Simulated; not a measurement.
# CH10B2Si2: one molecule under many settings, part 2 of 2

Gaussian basis; the settings change from run to run. The steps go on from the part before.

**9. r2SCANh/aug-cc-pVDZ**

Options: charge -1, multiplicity 2, D3(BJ) with three-body dispersion.

in.yaml reads:

```yaml
crystal:
  periodic: [false, false, false]
  atoms:
    - {symbol: B, position_ang: [0.311231, 1.623835, -0.333909]}
    - {symbol: Si, position_ang: [0.830815, -0.236571, 0.348843]}
    - {symbol: B, position_ang: [-0.316137, -0.727803, 1.795760]}
    - {symbol: C, position_ang: [1.401620, -1.418892, -0.989836]}
    - {symbol: Si, position_ang: [-1.417033, 0.394125, 0.111072]}
    - {symbol: H, position_ang: [0.529508, 2.457767, 0.500744]}
    - {symbol: H, position_ang: [0.711847, 1.794978, -1.451512]}
    - {symbol: H, position_ang: [-0.628214, 0.160702, 2.543961]}
    - {symbol: H, position_ang: [-0.604268, -1.852783, 2.085712]}
    - {symbol: H, position_ang: [0.769379, -1.338242, -1.877350]}
    - {symbol: H, position_ang: [1.398912, -2.450179, -0.633526]}
    - {symbol: H, position_ang: [2.419479, -1.157567, -1.293555]}
    - {symbol: H, position_ang: [-2.484709, 1.026103, 0.915758]}
    - {symbol: H, position_ang: [-0.957898, 1.863085, -0.562737]}
    - {symbol: H, position_ang: [-1.986533, -0.189358, -1.129927]}
basis:
  gaussian: {orbitals: aug-cc-pVDZ}
total_charge: -1
magnetization: {spin_polarized: true, initial_magnetization: 1}
hamiltonian: {xc: {name: r2SCANh}, dispersion: d3bjatm}
output: {forces: true}
```

Command:

```
dft run in.yaml --threads 4 --pin off --events-out ev --progress --plain --max-ram 10444MiB
```

Output, cut to the lines that bear on the results:

```text
Functional definition: r2SCANh
  name "r2SCANh"
  cite "Bursch, Neugebauer, Ehlert & Grimme, J. Chem. Phys. 156, 134105 (2022) doi:10.1063/5.0086040"
  cite "Furness, Kaplan, Ning, Perdew & Sun, J. Phys. Chem. Lett. 11, 8208 (2020) doi:10.1021/acs.jpclett.0c02405"
  cite "Furness, Kaplan, Ning, Perdew & Sun, J. Phys. Chem. Lett. 11, 9248 (2020) doi:10.1021/acs.jpclett.0c03077"
  parent r2scan
[...]
2090 factors; integrals over basis functions are off by at most 9.8e-4 eV
[...]
mean field -18303.66083262 eV, -672.6471289319 hartree, gradient 7.9e-5 eV, S^2 0.762438; 4 other end points of the search recorded, 0 dependent functions left out
[...]
reference -18303.66091449 eV, -672.6471319407 hartree; 28, 27 occupied and 185, 186 virtual orbitals, 2090 factors
Total energy: -18303.78308885 eV, -672.6516217656 hartree
[...]
Atom 5 at     0.529508     2.457767     0.500744 Å, force     0.056615     0.242121     0.184953 eV/Å
Atom 6 at     0.711847     1.794978    -1.451512 Å, force     0.105580     0.063749    -0.278825 eV/Å
Atom 7 at    -0.628214     0.160702     2.543961 Å, force     0.119042     0.197270     0.341317 eV/Å
Atom 8 at    -0.604268    -1.852783     2.085712 Å, force    -0.081793    -0.352251     0.124106 eV/Å
Atom 9 at     0.769379    -1.338242    -1.877350 Å, force    -0.130855    -0.215734    -0.304186 eV/Å
Atom 10 at     1.398912    -2.450179    -0.633526 Å, force    -0.025467    -0.251208     0.028383 eV/Å
Atom 11 at     2.419479    -1.157567    -1.293555 Å, force     0.087610    -0.007185    -0.011949 eV/Å
Atom 12 at    -2.484709     1.026103     0.915758 Å, force    -0.534802     0.703654    -0.033220 eV/Å
Atom 13 at    -0.957898     1.863085    -0.562737 Å, force    -0.077760     0.486607    -0.238623 eV/Å
Atom 14 at    -1.986533    -0.189358    -1.129927 Å, force    -0.127421    -0.017771    -0.352644 eV/Å
Dipole moment:    -0.136072    -0.196438    -0.643533 e Å
```

Wall time 15 s (4 threads, shared host); peak memory 1.4 GiB.

Largest force 2.583 eV/Å, ⟨S²⟩ 0.762.

**10. r2SCANh/x2c-TZVPPall**

Set apart from the defaults: unrestricted orbitals, D3(BJ) with three-body dispersion.

in.yaml: that of step 9 with these lines changed.

```diff
@@ -19,5 +19,4 @@
 basis:
-  gaussian: {orbitals: aug-cc-pVDZ}
-total_charge: -1
-magnetization: {spin_polarized: true, initial_magnetization: 1}
+  gaussian: {orbitals: x2c-TZVPPall}
+magnetization: {spin_polarized: true, initial_magnetization: 0}
 hamiltonian: {xc: {name: r2SCANh}, dispersion: d3bjatm}
```

The command is unchanged.

Output, cut to the lines that bear on the results:

```text
Functional definition: r2SCANh
  name "r2SCANh"
  cite "Bursch, Neugebauer, Ehlert & Grimme, J. Chem. Phys. 156, 134105 (2022) doi:10.1063/5.0086040"
  cite "Furness, Kaplan, Ning, Perdew & Sun, J. Phys. Chem. Lett. 11, 8208 (2020) doi:10.1021/acs.jpclett.0c02405"
  cite "Furness, Kaplan, Ning, Perdew & Sun, J. Phys. Chem. Lett. 11, 9248 (2020) doi:10.1021/acs.jpclett.0c03077"
  parent r2scan
[...]
1714 factors; their error is unknown
[...]
mean field -18338.37366280 eV, -673.9228019119 hartree, gradient 4.6e-5 eV, S^2 0.000000; 0 other end points of the search recorded, 0 dependent functions left out
[...]
reference -18338.37368122 eV, -673.9228025886 hartree; 27, 27 occupied and 290, 290 virtual orbitals, 1714 factors
Total energy: -18338.49585558 eV, -673.9272924135 hartree
Relativity: scalar
[...]
Atom 5 at     0.529508     2.457767     0.500744 Å, force    -0.019404    -0.052350    -0.048220 eV/Å
Atom 6 at     0.711847     1.794978    -1.451512 Å, force    -0.023698    -0.015669     0.064713 eV/Å
Atom 7 at    -0.628214     0.160702     2.543961 Å, force     0.023455    -0.066772    -0.039710 eV/Å
Atom 8 at    -0.604268    -1.852783     2.085712 Å, force     0.019218     0.071194    -0.008338 eV/Å
Atom 9 at     0.769379    -1.338242    -1.877350 Å, force     0.057588    -0.011531     0.066244 eV/Å
Atom 10 at     1.398912    -2.450179    -0.633526 Å, force     0.005993     0.082621    -0.038898 eV/Å
Atom 11 at     2.419479    -1.157567    -1.293555 Å, force    -0.085382    -0.030601     0.016564 eV/Å
Atom 12 at    -2.484709     1.026103     0.915758 Å, force     0.049586    -0.036146    -0.045697 eV/Å
Atom 13 at    -0.957898     1.863085    -0.562737 Å, force     0.020419    -0.018089     0.015327 eV/Å
Atom 14 at    -1.986533    -0.189358    -1.129927 Å, force     0.022950     0.022667     0.061041 eV/Å
Dipole moment:    -0.007333    -0.177692    -0.305023 e Å
```

Run time: 9.5 s. Hardware: 4 threads, shared host; peak memory 1.4 GiB.

Largest force 0.092 eV/Å, dipole 1.70 D, ⟨S²⟩ 0.000.

**11. The runs in one table**

| level | charge | multiplicity | geometry | functions | energy (eV) | time |
| --- | --- | --- | --- | --- | --- | --- |
| B2GP-PLYP/def2-TZVPP | 0 | 1 | shaken | 317 | -18287.962 | 15 s |
| wB97/aug-cc-pVTZ | 1 | 2 | shaken | 468 | -18295.125 | 60 s |
| r2SCAN50/6-31G* | 0 | 1 | relaxed | 103 | -18301.763 | 1.5 s |
| HSE06/def2-TZVP | -1 | 2 | shaken, point charge | 227 | -18322.715 | 24 s |
| wB97/cc-pVTZ-DK | -1 | 2 | relaxed, point charge | 298 | -18343.242 | 13 s |
| B97/aug-cc-pVDZ | 0 | 1 | shaken | 213 | -18299.510 | 19 s |
| PBE0/6-31G* | 0 | 1 | relaxed | 103 | -18295.328 | 0.95 s |
| r2SCANh/aug-cc-pVDZ | -1 | 2 | relaxed | 213 | -18303.783 | 15 s |
| r2SCANh/x2c-TZVPPall | 0 | 1 | relaxed | 317 | -18338.496 | 9.5 s |

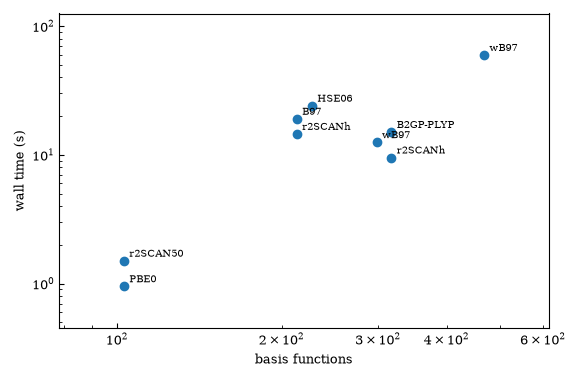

Wall time against the number of basis functions (shared host).

**12. Outcome**

This closing draws on all 2 parts.

| quantity | value |
| --- | --- |
| runs | 9 |
| quickest | PBE0/6-31G*, 0.95 s |
| slowest | wB97/aug-cc-pVTZ, 60 s |
| spread of total energies, same state and geometry | 43.2 eV |

What this shows: Run time spans a factor of 63, from PBE0/6-31G* to wB97/aug-cc-pVTZ. The jobs differ in tasks and options as well as level. Total energies at one charge and spin differ by 43 eV between levels, so only differences within one level mean anything. Some of these runs are scalar-relativistic and others not, which shifts the totals of all-electron atoms past neon by eV; core potentials, where a basis has them, take the core out of the total altogether. At the PBE0-D4/def2-TZVP geometry and in the same state, runs without warnings or point charges leave forces up to 0.09 eV/Å (r2SCANh/x2c-TZVPPall), against 10.6 eV/Å where the atoms were moved.
